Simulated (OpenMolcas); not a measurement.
## Run report: Cu²⁺, multiconfigurational calculation

System: Cu²⁺, among 8 point charges of −1.5 e at 1.8 Å, cube (Oh), whose field is part of the energies.
Method: state-averaged SS-CASPT2, IPEA shift 0.25, imaginary shift 0.1 hartree, closed shells 3s 3p correlated, active space 9 electrons in the shell 3d, basis ANO-RCC-VDZP, DKH2 scalar Hamiltonian, spin-orbit coupling by RASSI with atomic mean-field integrals (OpenMolcas).

**Input**
```
&GATEWAY
Coord
1

Cu 0.0 0.0 0.0
Basis=ANO-RCC-VDZP
Group=XYZ
NoMove
AngMom=0.0 0.0 0.0
AMFI
XField
4 Angstrom 0
1.039230 1.039230 1.039230 -1.500000
1.039230 1.039230 -1.039230 -1.500000
1.039230 -1.039230 1.039230 -1.500000
1.039230 -1.039230 -1.039230 -1.500000
&SEWARD
&RASSCF
FileOrb=start.orb
Symmetry=1
Spin=2
nActEl=9 0 0
Inactive=3 6
Ras2=5 0
CIRoot=5 5 1
SDav=5
CIMx=300
Iter=120 100
PrWF=0.3
OrbListing=Nothing
MaxOrb=0
>>> COPY $Project.JobIph JOB001
&RASSI
NrOfJobIphs=1 5
1 2 3 4 5
IphNames
JOB001
EJob
SpinOrbit
DIPRint=1.0
SOCoupling=1000.0
Subsets=2
Property=9
'ANGMOM' 1 'ANGMOM' 2 'ANGMOM' 3 'MLTPL  1' 1 'MLTPL  1' 2 'MLTPL  1' 3
'AMFI' 1 'AMFI' 2 'AMFI' 3
SOProperty=3
'ANGMOM' 1 'ANGMOM' 2 'ANGMOM' 3
>>> COPY JOB001 $Project.JobIph
&CASPT2
Multistate=5 1 2 3 4 5
NoMult
Frozen=2 3
IPEA=0.25
Imaginary=0.1
MaxIter=60
WThr=0.0 0.3 0.05
PrWF=0.5
NoMix
```

The file start.orb holds starting orbitals from an earlier step. A driver script formed the levels outside the program, from RASSI's spin-orbit matrix and the CASPT2 energies (for multi-state variants, the effective Hamiltonian), averaged over the components of each term or state. The log and the time are those of the CASPT2 step.

Command:
```bash
OMP_NUM_THREADS=1 MOLCAS_MEM=1689 MOLCAS_PROJECT=a pymolcas a.inp > a.log  # once for each step of the input, in one work folder
```

**Output (extracts)**
```
--- CASPT2 ---
Orbital specifications:
      -----------------------

      Symmetry species                           1   2
                                                ag  au
      Frozen orbitals                            2   3
      Inactive orbitals                          1   3
      Active orbitals                            5   0
      Secondary orbitals                         7  13
      Deleted orbitals                           0   0
      Number of basis functions                 15  19
Type of calculation                        SS-CASPT2
      Fock operator                              state-specific
      IPEA shift                                 0.25
      Real shift                                 0.00
      Imaginary shift                            0.10
      The input orbitals will be transformed to quasi-canonical
Reference energy:       -1659.2849709829
      E2 (Non-variational):      -0.5298487243
      Shift correction:          -0.0001257968
      E2 (Variational):          -0.5299745210
      Total energy:           -1659.8149455039
      Residual norm:              0.0000001830
      Reference weight:           0.93069
      Contributions to the CASPT2 correlation energy
      Active & Virtual Only:         -0.3045191255
      One Inactive Excited:          -0.1756412677
      Two Inactive Excited:          -0.0496883311
Reference energy:       -1659.2849709829
      E2 (Non-variational):      -0.5298484990
      Shift correction:          -0.0001257939
      E2 (Variational):          -0.5299742929
      Total energy:           -1659.8149452757
      Residual norm:              0.0000001829
      Reference weight:           0.93069
      Contributions to the CASPT2 correlation energy
      Active & Virtual Only:         -0.3045189439
      One Inactive Excited:          -0.1756412228
      Two Inactive Excited:          -0.0496883323
::    CASPT2 Root  1     Total energy:  -1659.81494550
::    CASPT2 Root  2     Total energy:  -1659.81494528
::    CASPT2 Root  3     Total energy:  -1659.81494529
::    CASPT2 Root  4     Total energy:  -1659.79440982
::    CASPT2 Root  5     Total energy:  -1659.79440772
```

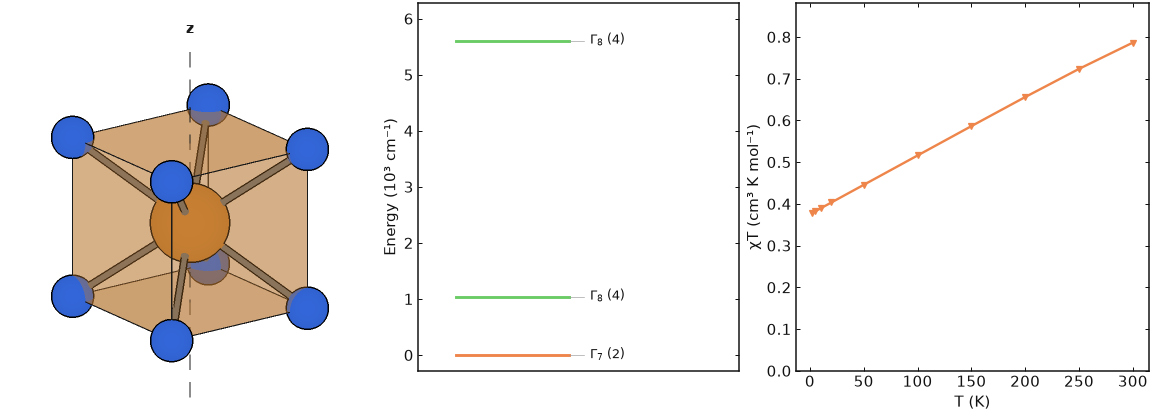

*Cu²⁺ (3d⁹) among 8 point charges of −1.5 e at 1.8 Å, arranged as: cube (Oh), with its levels and susceptibility. Labels give the representation in O, Td, D4 or D3 as the site allows (double group for half-integer spin) where it could be assigned and, in brackets, the degeneracy; spin-free states, where drawn, share the zero of the spin-orbit levels. Powder susceptibility by Van Vleck's formula.*

The ground level is Γ₇, a Kramers doublet, 100 % from states of spin multiplicity 2. Its principal g values are 2.00, 2.00 and 2.00, isotropic. The next level lies at 1,050 cm⁻¹ (Γ₈). χT is 0.378 cm³ K mol⁻¹ at 2 K and 0.787 at 300 K, an effective moment of 2.51 μB.

**Results in brief**

| quantity | value |
| --- | --- |
| outcome | converged |
| energy of the lowest spin-free term | −1659.81495 hartree |
| energy of the lowest spin-orbit level | −1659.81886 hartree |
| CASPT2 correlation energy | −0.5300 hartree |
| largest spread among components of a term | 0.5 cm⁻¹ |
| lowest reference weight | 0.931 |
| hardware | 1 thread of Arm Neoverse V2, 24 GiB of memory available, shared host |

**Notes**

To bear in mind: point charges lack covalency, field too small at true ligand charges.

The OpenMolcas run behind this took 0.47 s on one thread of Arm Neoverse V2. The machine was shared with other jobs, which can slow a run.
